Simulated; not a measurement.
# Neighbours in SrSnP, shell by shell

SrSnP (space group P4/nmm, No. 129), a = 4.278 Å and c = 8.775 Å. Cell and atoms were relaxed with LDA.

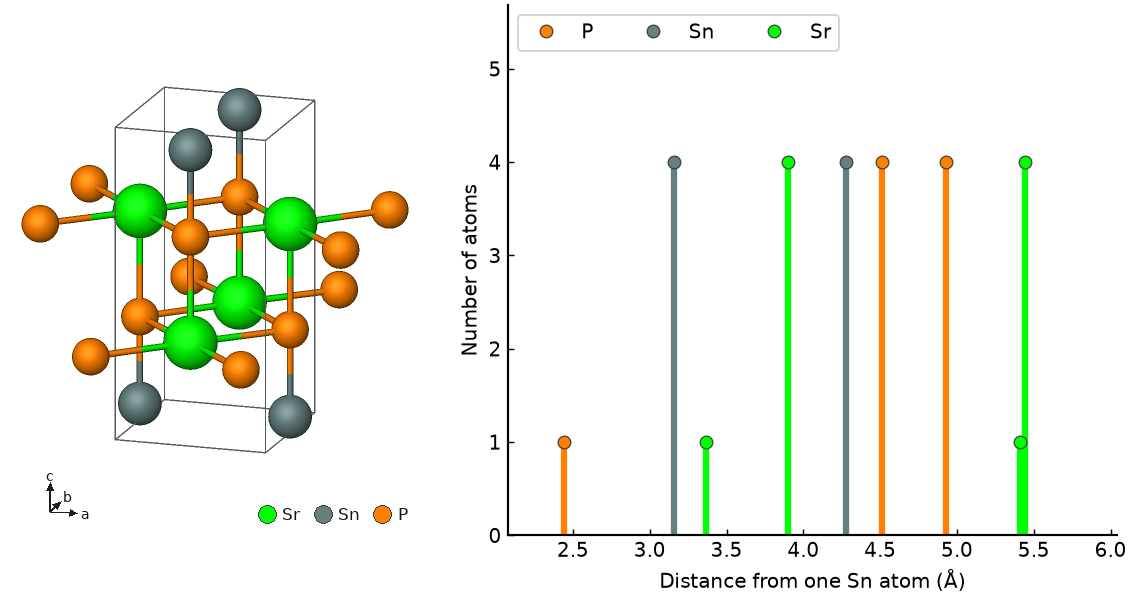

Counting outward from one Sn, the atoms come in shells: 1 P at 2.44 Å, 4 Sn at 3.16 Å, 1 Sr at 3.36 Å and 4 Sr at 3.90 Å. A pair distribution function has its peaks at these distances, each broadened by the atoms' motion. The nearest other Sn atoms lie 3.16 Å away, 1.29 times as far as the first shell.

| distance (Å) | element | atoms |
| --- | --- | --- |
| 2.443 | P | 1 |
| 3.158 | Sn | 4 |
| 3.364 | Sr | 1 |
| 3.899 | Sr | 4 |
| 4.278 | Sn | 4 |
| 4.512 | P | 4 |
| 4.926 | P | 4 |
| 5.411 | Sr | 1 |
| 5.442 | Sr | 4 |

Measured cost: 86 s on 4 threads of Arm Neoverse V1, shared host (cell relaxation, LDA, SrSnP, 6 atoms, k-mesh 12×12×6, cutoff 420 eV).
